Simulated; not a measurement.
**C (Fd-3m): birefringence under uniaxial strain**

Cubic C (Fd-3m) is strained along the cube axis z = [001] with x and y held fixed, and the static electronic response is computed along x and z.

Cell: a, b, c = 2.522, 2.522, 2.522 Å (primitive vectors), 2 atoms.

Method: PBE, independent particles, k-mesh 12×12×12 with interpolation inside its cells, Gaussian parameter 0.1 eV.

Launch of the response step: `dft run input.yaml --threads 4 --pin off --max-ram 8192MiB --backend cpu --events-out ev --progress --plain --runs-dir out`. The series took 42 s in all, on 4 threads of Intel(R) Xeon(R) Processor @ 2.50GHz (Skylake/Cascade Lake) (shared host).

```
strain along z (%)  ε∞ along x  ε∞ along z  ε_z − ε_x
              -2.0      6.0040      5.7824    -0.2217
              -1.0      5.9793      5.8702    -0.1091
              +0.0      5.9578      5.9578    +0.0000
              +1.0      5.9378      6.0494    +0.1115
              +2.0      5.9178      6.1495    +0.2317
              +3.0           ?           ?          ?
```

To first order the splitting is linear in the strain, ε_z − ε_x = −ε² (p₁₁ − p₁₂) · strain.

Working, on the rows shown:

| x = strain | y = ε_z − ε_x |
| --- | --- |
| -0.02 | -0.2217 |
| -0.01 | -0.1091 |
| 0 | 0 |
| 0.01 | 0.1115 |
| 0.02 | 0.2317 |

Means: x̄ = 6.6613e-17, ȳ = 0.00248. Σ(x − x̄)(y − ȳ) = 0.01127, Σ(x − x̄)² = 0.001. Slope = 0.01127 / 0.001 = 11.27; intercept = ȳ − slope · x̄ = 0.00248. The line misses the rows shown by at most 0.0037.

Q: Predict the last column of the withheld row from the fit.

A: At x = 0.03 the line gives y = 0.3407. The run gave +0.3539, so the extrapolation is off by 0.013, 2 % of the range in the table.

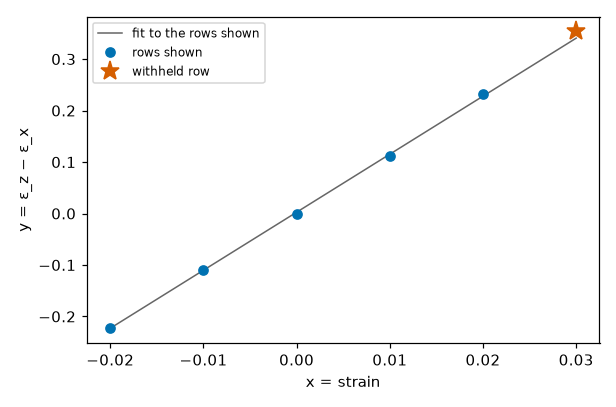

Between the rows on either side of x = 0 the slope is (0.1115 − -0.1091) / (0.01 − (-0.01)) = 11.03. So p₁₁ − p₁₂ = −11.03 / 5.96² = -0.311, and 1 % of strain gives n_z − n_x = +0.0226. These are long-wavelength values at fixed fractional positions; over small gaps they hang strongly on the gap. Excitons are left out and so are local fields; PBE gaps are as a rule too small.

[Logs are printed without paths, hosts, clocks, repeated set-up lines and the standing remarks that a program may print on its own settings, such as how far it seeks lower states.]
